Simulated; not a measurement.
# Sb on the Mg site in MgS: how the atoms around it move

Sb on the Mg site in MgS, a crystal with space group Fm3̄m: neutral, in a supercell of 54 atoms whose total spin moment was set to 1 μB. The atoms were relaxed with PBEsol.

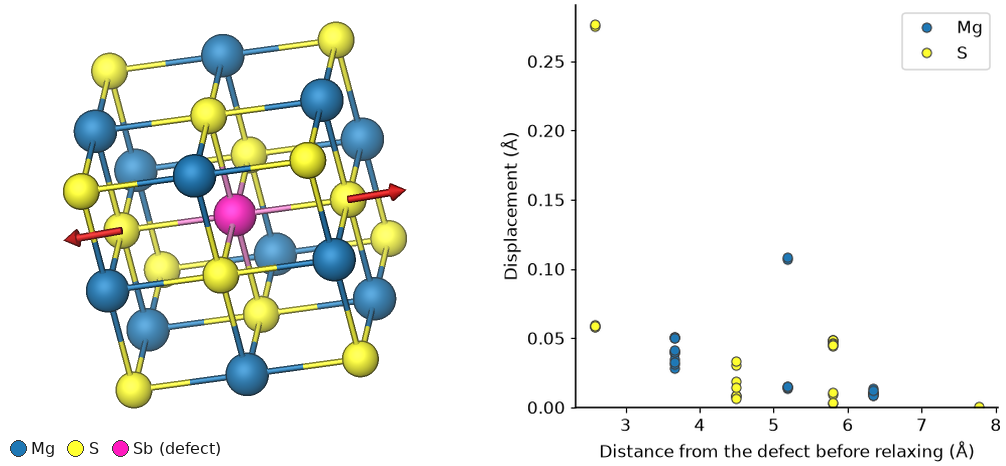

Left: the surroundings of the defect before relaxing, with arrows 5 times as long as the displacements. Right: how far each other atom moves.

The nearest neighbours of the Sb atom are six S. Their distance from it grows from 2.59 to 2.72 Å on average. They don't all do so alike: afterwards they lie between 2.64 and 2.87 Å away. The largest displacement of another atom is 0.28 Å; beyond 5.5 Å, half the shortest distance between a defect and its periodic image, no atom moves by more than 0.05 Å.

Run time: 2.6 min on 4 threads of Arm Neoverse V1, shared host (relaxation of atoms, PBEsol, spin-polarised, Mg26SbS27, 54 atoms, k-mesh 1×1×1, cutoff 420 eV).
